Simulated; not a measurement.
# Relaxation around S on the N site in Li₉S₃N

S on the N site in Li₉S₃N, a crystal with space group Pm3̄m: neutral, in a supercell of 104 atoms whose total spin moment was set to 1 μB. The atoms were relaxed with PBEsol.

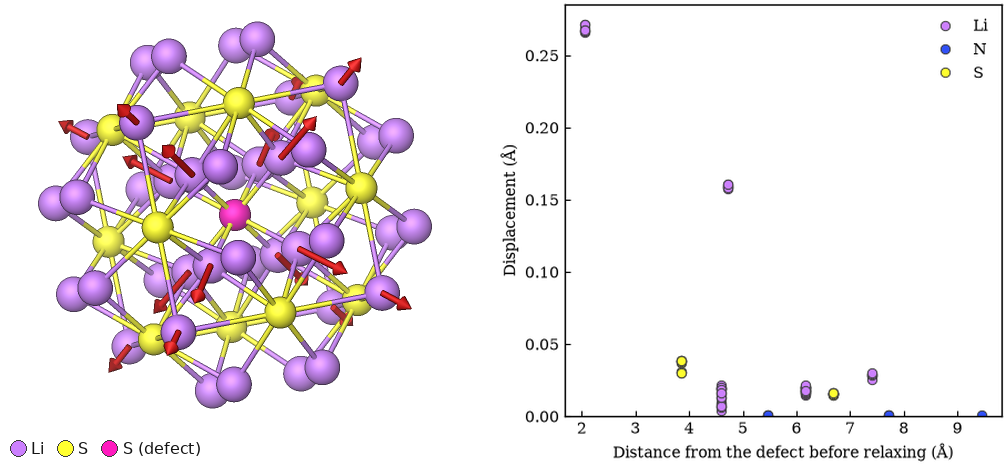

Left: the surroundings of the defect before relaxing, with arrows 6 times as long as the displacements. Right: how far each other atom moves.

The nearest neighbours of the S atom are eight Li. Their distance from it grows from 2.05 to 2.32 Å on average. The largest displacement of another atom is 0.27 Å; beyond 5.5 Å, half the shortest distance between a defect and its periodic image, no atom moves by more than 0.04 Å.

The run (relaxation of atoms, PBEsol, spin-polarised, Li72S25N7, 104 atoms, k-mesh 1×1×1, cutoff 420 eV) took 6.7 min on 4 threads of Arm Neoverse V1, shared host.
